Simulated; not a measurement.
# How much light does one layer of Zn₂SeS absorb?

A sheet of Zn₂SeS, a = 4.046 Å in the plane. Its cell was built from a single layer of ZnSe, with the Se of the upper face replaced by S. The program computed the response with PBE and spin–orbit coupling, from independent transitions between the bands, on a mesh of 12 × 12 × 1 k-points, with Gaussian lines of 0.25 eV full width. The curve is for a free sheet in a vacuum, with light falling on it at a right angle.

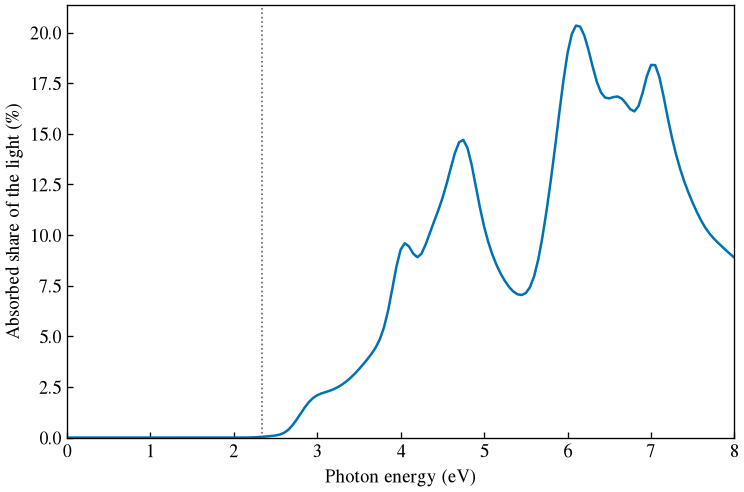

The dotted line marks the smallest vertical gap on the mesh, 2.34 eV. In the range drawn absorption is strongest at 6.1 eV, where the sheet takes up 20.3 % of the light. The first maximum lies at 4.1 eV with 9.6 %. At 3 eV it absorbs 2.1 %.

The attraction between electron and hole, which binds excitons especially strongly in sheets, is left out. Local fields are left out too. PBE as a rule gives too small a gap, which the missing attraction, strong in sheets, offsets in part. Whether the sheet is stable in this form isn't tested.

Run time: 13 min on 4 threads of Intel Xeon Platinum 8488C (Sapphire Rapids), shared host (SCF and optical response, PBE, spin-orbit, Zn2SeS, 4 atoms, k-mesh 7×7×1, cutoff 420 eV, dense mesh 12×12×1).
